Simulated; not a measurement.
# Phonon dispersion of Be

Be (space group Im3̄m, No. 229), a = 2.492 Å. The plot shows phonons computed with PBEsol by density-functional perturbation theory on 6 × 6 × 6 wavevectors (a plane-wave cutoff of 420 eV and 24 × 24 × 24 k-points), at the computed lattice constants.

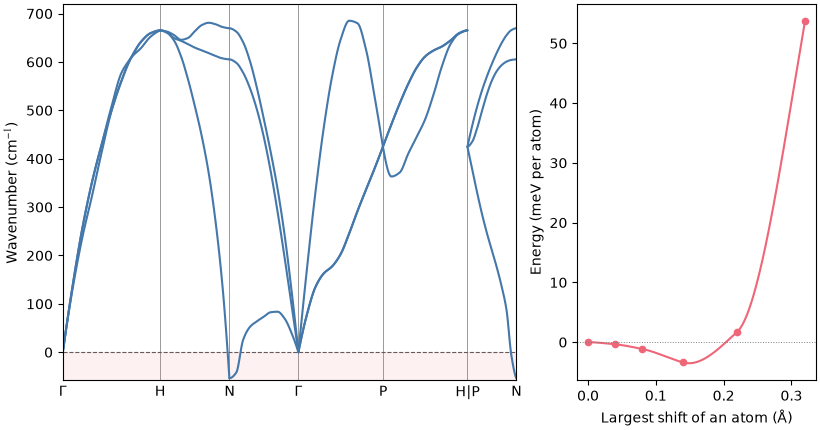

Imaginary frequencies are drawn below zero, as usual. One branch dips below zero; the softest mode has 53.8i cm⁻¹, at N. A static lattice of this kind isn't a minimum of the energy with PBEsol: displacing the atoms along the softest mode lowers it. The right-hand panel shows the energy as the atoms are moved along this pattern in the fixed cell: it falls to −3.4 meV per atom at a shift of about 0.14 Å and then rises again, one side of a double well.

This is not the usual form of Be, which has the space group P6₃/mmc.

The run (DFPT phonons, PBEsol, Be, 1 atom, k-mesh 24×24×24, cutoff 420 eV, q-mesh 6×6×6) took 2.5 min on 4 threads of Arm Neoverse V1, shared host.
